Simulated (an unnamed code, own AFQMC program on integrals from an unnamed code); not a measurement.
# CHSi (doublet): quantum Monte Carlo beside coupled cluster at distance Si1–C2 = 1.909 Å, 6-31G

Aim: compute CHSi (doublet) with auxiliary-field quantum Monte Carlo on the same integrals as coupled cluster, and set the energies side by side.

The runs use the unnamed code, Gaussian basis, and an in-house AFQMC program on its integrals; all values are calculated; 6-31G, frozen cores.

To be run: Full CI; PBE (unrestricted); r2SCAN (unrestricted); PBE0 (unrestricted); B3LYP (unrestricted); wB97M-V (unrestricted); B2PLYP (unrestricted); CCSD(T) on UHF; Full CI; Full CI (quartet); CCSDT(Q) on UHF; CCSDTQ on UHF; Phaseless AFQMC, CISD trial on UHF; Phaseless AFQMC, CISD trial on UHF; Free-projection AFQMC, CISD trial on UHF; CCSD(T) on ROHF; Full CI; CCSDT(Q) on ROHF; CCSDTQ on ROHF; Phaseless AFQMC, CISD trial on ROHF; Phaseless AFQMC, CISD trial on ROHF; Free-projection AFQMC, CISD trial on ROHF.

7 further runs of the same task are left out: 2 for a known fault of the program, 5 that didn't finish. Runs told in other sessions of the task aren't counted.

### 1 What is computed

The geometry derives from a PBE0/def2-TZVP stationary point (not a proven minimum). One bond is set to the value named and the two fragments are kept rigid.

3 atoms, charge 0, spin multiplicity 2.

Atoms are counted from 1 here; the program's logs count them from 0.

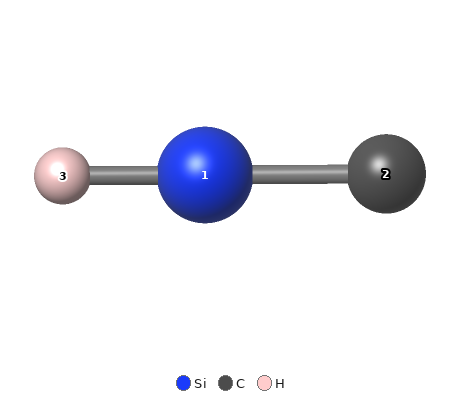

The geometry (silicon blue, carbon dark grey, hydrogen pink); atoms are numbered from 1 in the order of the file.

### 2 Full CI

File in.yaml:

```yaml
crystal:
  periodic: [false, false, false]
  atoms:
    - {symbol: Si, position_ang: [0.000000, 0.000000, 0.136489]}
    - {symbol: C, position_ang: [0.000000, 0.000000, -1.772511]}
    - {symbol: H, position_ang: [0.000000, 0.000000, 1.636022]}
basis:
  gaussian: {orbitals: 6-31G}
magnetization: {spin_polarized: false, initial_magnetization: 1}
correlation: {method: fci, electrons: outside_noble_gas}
```

The run is started by

```bash
> dft run in.yaml --threads 1 --pin off --events-out ev --progress --plain --max-ram 24576MiB --backend cuda --devices 0, --max-vram 18GiB
```

The log of the run, shortened:

```text
Functional definition: HF
  name "HF"
  cite "Fock, Z. Phys. 61, 126 (1930) doi:10.1007/BF01340294"
  parent pbe
[...]
502 factors; integrals over basis functions are off by at most 6.4e-8 eV
[...]
mean field -8899.62985193 eV, -327.0553646727 hartree, gradient 1.1e-6 eV, S^2 0.750000; 4 other end points of the search recorded, 0 dependent functions left out
[...]
unrestricted determinant -8900.37309230 eV, -327.0826782526 hartree, S^2 1.6754
6 core orbitals not correlated: weight in the atoms' cores, before any rotation towards them, 1.000 or more for the frozen orbitals, at most 0.000 for the correlated occupied ones
reference -8899.62985193 eV, -327.0553646727 hartree; 5, 4 occupied and 13, 14 virtual orbitals, 502 factors
state -8904.73031956 eV, -327.2428034009 hartree
Total energy: -8904.73031956 eV, -327.2428034009 hartree
```

Wall time 10 s (1 × NVIDIA H100 80GB HBM3 with 1 thread of AMD EPYC 7R13 (Zen 3), shared host); peak host memory 1.5 GiB.

From the report: 6,554,240 determinants, symmetry B2.

### 3 PBE (unrestricted)

in.yaml, as its differences from that of step 2:

```diff
@@ -8,3 +8,4 @@
   gaussian: {orbitals: 6-31G}
-magnetization: {spin_polarized: false, initial_magnetization: 1}
-correlation: {method: fci, electrons: outside_noble_gas}
+magnetization: {spin_polarized: true, initial_magnetization: 1}
+hamiltonian: {xc: {name: PBE}}
+output: {orbitals: {seedname: orbitals}}
```

The run is started by

```bash
> dft run in.yaml --threads 1 --pin off --events-out ev --progress --plain --max-ram 8192MiB --backend cpu
```

The log of the run, shortened:

```text
Functional definition: PBE
  name "PBE"
  cite "Perdew, Burke & Ernzerhof, Phys. Rev. Lett. 77, 3865 (1996) doi:10.1103/PhysRevLett.77.3865"
  parent pbe
[...]
299 factors; integrals over basis functions are off by at most 1.8e-4 eV
[...]
mean field -8917.36610946 eV, -327.7071601147 hartree, gradient 1.8e-5 eV, S^2 0.751653; 6 other end points of the search recorded, 0 dependent functions left out
reference -8917.36613648 eV, -327.7071611077 hartree; 11, 10 occupied and 13, 14 virtual orbitals, 299 factors
Total energy: -8917.36613648 eV, -327.7071611077 hartree
```

It took 1.1 s on 1 thread of AMD EPYC 7R13 (Zen 3), shared host; peak memory 1.5 GiB.

From the report: ⟨S²⟩ of the determinant 0.752 (pure doublet: 0.75).

### 4 r2SCAN (unrestricted)

in.yaml, as its differences from that of step 3:

```diff
@@ -9,3 +9,2 @@
 magnetization: {spin_polarized: true, initial_magnetization: 1}
-hamiltonian: {xc: {name: PBE}}
-output: {orbitals: {seedname: orbitals}}
+hamiltonian: {xc: {name: r2SCAN}}
```

Same command.

The log of the run, shortened:

```text
Functional definition: r2SCAN
  name "r2SCAN"
  cite "Furness, Kaplan, Ning, Perdew & Sun, J. Phys. Chem. Lett. 11, 8208 (2020) doi:10.1021/acs.jpclett.0c02405"
  cite "Furness, Kaplan, Ning, Perdew & Sun, J. Phys. Chem. Lett. 11, 9248 (2020) doi:10.1021/acs.jpclett.0c03077"
  parent r2scan
[...]
299 factors; integrals over basis functions are off by at most 1.8e-4 eV
[...]
mean field -8921.15966116 eV, -327.8465705683 hartree, gradient 1.2e-5 eV, S^2 0.757651; 3 other end points of the search recorded, 0 dependent functions left out
reference -8921.15967044 eV, -327.8465709095 hartree; 11, 10 occupied and 13, 14 virtual orbitals, 299 factors
Total energy: -8921.15967044 eV, -327.8465709095 hartree
```

It took 1.7 s on 1 thread of AMD EPYC 7R13 (Zen 3), shared host; peak memory 1.5 GiB.

From the report: ⟨S²⟩ of the determinant 0.758 (pure doublet: 0.75).

### 5 PBE0 (unrestricted)

in.yaml, as its differences from that of step 4:

```diff
@@ -9,2 +9,3 @@
 magnetization: {spin_polarized: true, initial_magnetization: 1}
-hamiltonian: {xc: {name: r2SCAN}}
+hamiltonian: {xc: {name: PBE0}}
+output: {orbitals: {seedname: orbitals}}
```

Launched as before.

The log of the run, shortened:

```text
Functional definition: PBE0
  name "PBE0"
  cite "Adamo & Barone, J. Chem. Phys. 110, 6158 (1999) doi:10.1063/1.478522"
  cite "Perdew, Burke & Ernzerhof, Phys. Rev. Lett. 77, 3865 (1996) doi:10.1103/PhysRevLett.77.3865"
  parent pbe
[...]
299 factors; integrals over basis functions are off by at most 1.8e-4 eV
[...]
mean field -8917.65794203 eV, -327.7178847639 hartree, gradient 1.2e-5 eV, S^2 0.785239; 6 other end points of the search recorded, 0 dependent functions left out
reference -8917.65796239 eV, -327.7178855121 hartree; 11, 10 occupied and 13, 14 virtual orbitals, 299 factors
Total energy: -8917.65796239 eV, -327.7178855121 hartree
```

Wall time 0.99 s (1 thread of AMD EPYC 7R13 (Zen 3), shared host); peak memory 1.5 GiB.

From the report: ⟨S²⟩ of the determinant 0.785 (pure doublet: 0.75).

### 6 B3LYP (unrestricted)

in.yaml, as its differences from that of step 5:

```diff
@@ -9,3 +9,2 @@
 magnetization: {spin_polarized: true, initial_magnetization: 1}
-hamiltonian: {xc: {name: PBE0}}
-output: {orbitals: {seedname: orbitals}}
+hamiltonian: {xc: {name: B3LYP}}
```

Launched as before.

The log of the run, shortened:

```text
Functional definition: B3LYP
  name "B3LYP"
  cite "Stephens, Devlin, Chabalowski & Frisch, J. Phys. Chem. 98, 11623 (1994) doi:10.1021/j100096a001"
  cite "Becke, Phys. Rev. A 38, 3098 (1988) doi:10.1103/PhysRevA.38.3098"
  cite "Lee, Yang & Parr, Phys. Rev. B 37, 785 (1988) doi:10.1103/PhysRevB.37.785"
  cite "Vosko, Wilk & Nusair, Can. J. Phys. 58, 1200 (1980) doi:10.1139/p80-159"
[...]
299 factors; integrals over basis functions are off by at most 1.8e-4 eV
[...]
mean field -8923.04433101 eV, -327.9158309079 hartree, gradient 1.4e-5 eV, S^2 0.763974; 4 other end points of the search recorded, 0 dependent functions left out
reference -8923.04451521 eV, -327.9158376772 hartree; 11, 10 occupied and 13, 14 virtual orbitals, 299 factors
Total energy: -8923.04451521 eV, -327.9158376772 hartree
```

Run time: 1 s. Hardware: 1 thread of AMD EPYC 7R13 (Zen 3), shared host; peak memory 1.5 GiB.

From the report: ⟨S²⟩ of the determinant 0.764 (pure doublet: 0.75).

### 7 wB97M-V (unrestricted)

in.yaml, as its differences from that of step 6:

```diff
@@ -9,2 +9,3 @@
 magnetization: {spin_polarized: true, initial_magnetization: 1}
-hamiltonian: {xc: {name: B3LYP}}
+hamiltonian: {xc: {name: wB97M-V}}
+output: {orbitals: {seedname: orbitals}}
```

Launched as before.

The log of the run, shortened:

```text
Functional definition: wB97M-V
  name "wB97M-V"
  cite "Mardirossian & Head-Gordon, J. Chem. Phys. 144, 214110 (2016) doi:10.1063/1.4952647"
  cite "Becke, J. Chem. Phys. 107, 8554 (1997) doi:10.1063/1.475007"
  cite "Vydrov & Van Voorhis, J. Chem. Phys. 133, 244103 (2010) doi:10.1063/1.3521275"
  # Of w^i u^j: cxij and so on, Table III.
[...]
  gx(w, u) = 1 - cx + cx01*u + cx10*w
[...]
299 factors; integrals over basis functions are off by at most 1.8e-4 eV
116 factors; integrals over basis functions are off by at most 4.1e-6 eV
[...]
mean field -8921.21617099 eV, -327.8486472664 hartree, gradient 8.0e-6 eV, S^2 0.793004; 2 other end points of the search recorded, 0 dependent functions left out
reference -8921.21620178 eV, -327.8486483977 hartree; 11, 10 occupied and 13, 14 virtual orbitals, 299 factors
Total energy: -8921.21620178 eV, -327.8486483977 hartree
```

Run time: 3.4 s. Hardware: 1 thread of AMD EPYC 7R13 (Zen 3), shared host; peak memory 1.5 GiB.

From the report: ⟨S²⟩ of the determinant 0.793 (pure doublet: 0.75).

### 8 B2PLYP (unrestricted)

in.yaml, as its differences from that of step 7:

```diff
@@ -9,3 +9,3 @@
 magnetization: {spin_polarized: true, initial_magnetization: 1}
-hamiltonian: {xc: {name: wB97M-V}}
-output: {orbitals: {seedname: orbitals}}
+hamiltonian: {xc: {name: B2PLYP}}
+correlation: {electrons: outside_noble_gas}
```

The command is unchanged.

The log of the run, shortened:

```text
Functional definition: B2PLYP
  name "B2PLYP"
  cite "Grimme, J. Chem. Phys. 124, 034108 (2006) doi:10.1063/1.2148954"
  cite "Becke, Phys. Rev. A 38, 3098 (1988) doi:10.1103/PhysRevA.38.3098"
  cite "Lee, Yang & Parr, Phys. Rev. B 37, 785 (1988) doi:10.1103/PhysRevB.37.785"
[...]
299 factors; integrals over basis functions are off by at most 1.8e-4 eV
[...]
mean field -8915.76253340 eV, -327.6482297815 hartree, gradient 1.1e-6 eV, S^2 1.145242; 6 other end points of the search recorded, 0 dependent functions left out
6 core orbitals not correlated: weight in the atoms' cores, before any rotation towards them, 1.000 or more for the frozen orbitals, at most 0.000 for the correlated occupied ones
reference -8915.76265211 eV, -327.6482341440 hartree; 5, 4 occupied and 13, 14 virtual orbitals, 299 factors
second order -4.90131536 eV of doubles, -0.00000000 eV of singles
Total energy: -8917.08600725 eV, -327.6968665486 hartree
```

It took 1.2 s on 1 thread of AMD EPYC 7R13 (Zen 3), shared host; peak memory 1.5 GiB.

From the report: ⟨S²⟩ of the determinant 1.145 (pure doublet: 0.75).

### 9 CCSD(T) on UHF

in.yaml, as its differences from that of step 8:

```diff
@@ -9,3 +9,2 @@
 magnetization: {spin_polarized: true, initial_magnetization: 1}
-hamiltonian: {xc: {name: B2PLYP}}
-correlation: {electrons: outside_noble_gas}
+correlation: {method: ccsd_t, electrons: outside_noble_gas, hamiltonian_folder: ham}
```

The run is started by

```bash
> dft run in.yaml --threads 1 --pin off --events-out ev --progress --plain --max-ram 24576MiB --backend cuda --devices 0, --max-vram 18GiB
```

The log of the run, shortened:

```text
Functional definition: HF
  name "HF"
  cite "Fock, Z. Phys. 61, 126 (1930) doi:10.1007/BF01340294"
  parent pbe
[...]
299 factors; integrals over basis functions are off by at most 1.8e-4 eV
[...]
mean field -8900.57207237 eV, -327.0899906352 hartree, gradient 1.8e-6 eV, S^2 2.420551; 26 other end points of the search recorded, 0 dependent functions left out
[...]
reference -8900.41113359 eV, -327.0840762443 hartree; 5, 4 occupied and 13, 14 virtual orbitals, 299 factors
second order -2.41213580 eV of doubles, -0.00000000 eV of singles
cycle   1  -3.96677233 eV  change    9.6e-7 eV  update   5.1e-6
[...]
cycle   3  -3.96678453 eV  change   -4.5e-6 eV  update   2.0e-6
perturbative correction -0.20823565 eV, -0.0076525190 hartree
Total energy: -8904.58615377 eV, -327.2375054058 hartree
```

It took 11 s on 1 × NVIDIA H100 80GB HBM3 with 1 thread of AMD EPYC 7R13 (Zen 3), shared host; peak host memory 1.5 GiB.

From the report: ⟨S²⟩ of the determinant 1.613 (pure doublet: 0.75); correlation -4.1750 eV; T1 0.129; largest double amplitude 0.26. The determinant of CCSD(T) (⟨S²⟩ 1.61) is far from a pure spin state, so its energy mixes those of several spin states; high orders of coupled cluster remove much of that, low ones don't.

This run also writes the integrals to the folder ham.

### 10 Full CI

File in.yaml:

```yaml
hamiltonian:
  integrals:
    folder: ../ham
correlation: {method: fci}
```

Same command.

The log of the run:

```text
Functional definition: HF
  name "HF"
  cite "Fock, Z. Phys. 61, 126 (1930) doi:10.1007/BF01340294"
  parent pbe
  exchange = exact_x
  correlation = 0
reference -8900.41113359 eV, -327.0840762443 hartree; 5, 4 occupied and 13, 14 virtual orbitals, 299 factors
state -8904.72988164 eV, -327.2427873077 hartree
Total energy: -8904.72988164 eV, -327.2427873077 hartree
```

Wall time 9.5 s (1 × NVIDIA H100 80GB HBM3 with 1 thread of AMD EPYC 7R13 (Zen 3), shared host); peak host memory 1.5 GiB.

From the report: 6,554,240 determinants.

### 11 Full CI (quartet)

File in.yaml:

```yaml
crystal:
  periodic: [false, false, false]
  atoms:
    - {symbol: Si, position_ang: [0.000000, 0.000000, 0.136489]}
    - {symbol: C, position_ang: [0.000000, 0.000000, -1.772511]}
    - {symbol: H, position_ang: [0.000000, 0.000000, 1.636022]}
basis:
  gaussian: {orbitals: 6-31G}
magnetization: {spin_polarized: false, initial_magnetization: 3}
correlation: {method: fci, electrons: outside_noble_gas}
```

Launched as before.

The log of the run, shortened:

```text
Functional definition: HF
  name "HF"
  cite "Fock, Z. Phys. 61, 126 (1930) doi:10.1007/BF01340294"
  parent pbe
[...]
502 factors; integrals over basis functions are off by at most 6.4e-8 eV
[...]
mean field -8899.26832898 eV, -327.0420789494 hartree, gradient 2.1e-6 eV, S^2 3.750000; 12 other end points of the search recorded, 0 dependent functions left out
[...]
determinant -8898.15306853 eV, -327.0010938837 hartree, with singles and doubles -8901.86042293 eV, -327.1373366450 hartree
6 core orbitals not correlated: weight in the atoms' cores, before any rotation towards them, 1.000 or more for the frozen orbitals, at most 0.000 for the correlated occupied ones
reference -8899.26832898 eV, -327.0420789494 hartree; 6, 3 occupied and 12, 15 virtual orbitals, 502 factors
state -8902.82452902 eV, -327.1727668904 hartree
Total energy: -8902.82452902 eV, -327.1727668904 hartree
```

Run time: 12 s. Hardware: 1 × NVIDIA H100 80GB HBM3 with 1 thread of AMD EPYC 7R13 (Zen 3), shared host; peak host memory 1.5 GiB.

From the report: 3,786,944 determinants, symmetry B2.

### 12 CCSDT(Q) on UHF

in.yaml, as its differences from that of step 11:

```diff
@@ -8,3 +8,3 @@
   gaussian: {orbitals: 6-31G}
-magnetization: {spin_polarized: false, initial_magnetization: 3}
-correlation: {method: fci, electrons: outside_noble_gas}
+magnetization: {spin_polarized: true, initial_magnetization: 1}
+correlation: {method: ccsdt_q, electrons: outside_noble_gas}
```

Same command.

The log of the run, shortened:

```text
Functional definition: HF
  name "HF"
  cite "Fock, Z. Phys. 61, 126 (1930) doi:10.1007/BF01340294"
  parent pbe
[...]
502 factors; integrals over basis functions are off by at most 6.4e-8 eV
[...]
mean field -8900.57213461 eV, -327.0899929224 hartree, gradient 1.9e-6 eV, S^2 2.420544; 25 other end points of the search recorded, 0 dependent functions left out
[...]
reference -8900.41120283 eV, -327.0840787887 hartree; 5, 4 occupied and 13, 14 virtual orbitals, 502 factors
second order -2.41215650 eV of doubles, -0.00000000 eV of singles
cycle   1  -2.86072918 eV  change   -4.5e-1 eV  update   1.2e-1
[...]
cycle  27  -4.24569621 eV  change   -1.1e-6 eV  update   4.3e-7
perturbative correction -0.05416303 eV, -0.0019904547 hartree
Total energy: -8904.71106208 eV, -327.2420957014 hartree
```

It took 13 s on 1 × NVIDIA H100 80GB HBM3 with 1 thread of AMD EPYC 7R13 (Zen 3), shared host; peak host memory 1.5 GiB.

From the report: ⟨S²⟩ of the determinant 1.613 (pure doublet: 0.75); correlation -4.2999 eV; T1 0.137; largest double amplitude 0.29. The determinant of CCSDT(Q) (⟨S²⟩ 1.61) is far from a pure spin state, so its energy mixes those of several spin states; high orders of coupled cluster remove much of that, low ones don't.

### 13 CCSDTQ on UHF

in.yaml, as its differences from that of step 12:

```diff
@@ -9,2 +9,2 @@
 magnetization: {spin_polarized: true, initial_magnetization: 1}
-correlation: {method: ccsdt_q, electrons: outside_noble_gas}
+correlation: {method: ccsdtq, electrons: outside_noble_gas}
```

The command is unchanged.

The log of the run, shortened:

```text
Functional definition: HF
  name "HF"
  cite "Fock, Z. Phys. 61, 126 (1930) doi:10.1007/BF01340294"
  parent pbe
[...]
502 factors; integrals over basis functions are off by at most 6.4e-8 eV
[...]
mean field -8900.57213461 eV, -327.0899929224 hartree, gradient 1.9e-6 eV, S^2 2.420544; 25 other end points of the search recorded, 0 dependent functions left out
[...]
6 core orbitals not correlated: weight in the atoms' cores, before any rotation towards them, 1.000 or more for the frozen orbitals, at most 0.000 for the correlated occupied ones
reference -8900.41120283 eV, -327.0840787887 hartree; 5, 4 occupied and 13, 14 virtual orbitals, 502 factors
second order -2.41215650 eV of doubles, -0.00000000 eV of singles
cycle   1  -2.86073086 eV  change   -4.5e-1 eV  update   1.2e-1
[...]
cycle  32  -4.30696474 eV  change    6.1e-7 eV  update   4.2e-7
Total energy: -8904.71816757 eV, -327.2423568233 hartree
```

It took 30 s on 1 × NVIDIA H100 80GB HBM3 with 1 thread of AMD EPYC 7R13 (Zen 3), shared host; peak host memory 1.5 GiB.

From the report: ⟨S²⟩ of the determinant 1.613 (pure doublet: 0.75); correlation -4.3070 eV; T1 0.142; largest double amplitude 0.30. The determinant of CCSDTQ (⟨S²⟩ 1.61) is far from a pure spin state, so its energy mixes those of several spin states; high orders of coupled cluster remove much of that, low ones don't.

### 14 Phaseless AFQMC, CISD trial on UHF

It reads the integrals that the CCSD(T) run on this determinant wrote.

The run is started by

```bash
> afqmc ham --method phaseless --trial cisd --walkers 4000 --populations 20 --least-time 60 --time-step 0.005 --steps-per-block 50 --equilibration-blocks 28 --max-blocks 4000 --target-error 0.00018 --factor-cut 1e-05 --start spin_pure --seed 3652 --release-times 0.24,0.51,0.99,1.62,2.4 --release-step 0.03 --release-every 3 --taylor-order 6
```

The log of the run:

```text
orbitals 18  electrons 5 4  factors 106 of 299
reference energy -327.08407624 Eh
CCSD correlation -0.14577668 Eh in 20 cycles, weight of the determinant in the CISD state 0.5962
energy of the start -327.192808 Eh
 block  time / (1/Eh)  mean weight  energy / Eh
     1     0.250  1.0002  -327.203843
     2     0.500  1.0000  -327.212439
     3     0.750  1.0000  -327.218149
     4     1.000  1.0001  -327.222840
     5     1.250  1.0000  -327.226199
     6     1.500  1.0001  -327.228397
     7     1.750  1.0000  -327.230945
     8     2.000  0.9999  -327.232256
     9     2.250  1.0001  -327.232939
    10     2.500  1.0001  -327.234144
    13     3.250  0.9998  -327.237367
    17     4.250  1.0001  -327.238707
    21     5.250  0.9999  -327.238008
    25     6.250  1.0001  -327.238763
    29     7.250  1.0000  -327.239748
    33     8.250  1.0000  -327.240203
    37     9.250  1.0000  -327.240393
    41    10.250  0.9999  -327.239357
    45    11.250  1.0000  -327.241365
    49    12.250  1.0000  -327.240990
    53    13.250  1.0001  -327.240335
    57    14.250  0.9999  -327.238621
    61    15.250  0.9999  -327.237780
    65    16.250  0.9999  -327.239237
    69    17.250  0.9996  -327.240578
    73    18.250  1.0000  -327.240956
    77    19.250  0.9998  -327.240312
    81    20.250  1.0000  -327.240522
    85    21.250  1.0001  -327.238710
    89    22.250  1.0001  -327.240225
    93    23.250  1.0000  -327.240154
    97    24.250  1.0001  -327.240425
   101    25.250  1.0001  -327.238434
   105    26.250  1.0000  -327.238538
   109    27.250  1.0002  -327.240200
   113    28.250  0.9998  -327.240172
   117    29.250  1.0002  -327.237318
   121    30.250  0.9998  -327.241282
   125    31.250  1.0000  -327.238100
   129    32.250  1.0000  -327.240414
   133    33.250  0.9999  -327.241875
   137    34.250  0.9996  -327.239492
   141    35.250  0.9999  -327.240614
   145    36.250  1.0000  -327.239911
   149    37.250  1.0002  -327.241689
   153    38.250  1.0000  -327.239399
   157    39.250  1.0000  -327.239784
   161    40.250  0.9999  -327.239193
   165    41.250  0.9998  -327.241926
error from the spread of 20 populations
released: time / (1/Eh)  energy / Eh  error  mean overlap
  0.24  -327.240462  0.000164  0.9994
  0.51  -327.240945  0.000163  0.9987
  0.99  -327.241588  0.000121  0.9982
  1.62  -327.242207  0.000230  0.9984
  2.40  -327.241719  0.000249  1.0044
energy -327.239834 +/- 0.000174 Eh
```

Hardware: 1 × NVIDIA H100 80GB HBM3 with 2 threads of AMD EPYC 7R13 (Zen 3), shared host.

Energy -8904.6495 ± 0.0047 eV. Caveats: constraint bias not in the error.

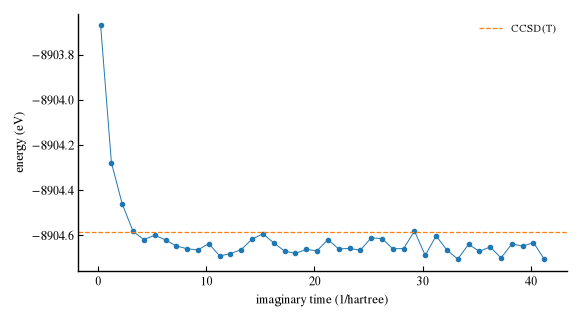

Block energies along the walk.

[end of part 1 of 2]
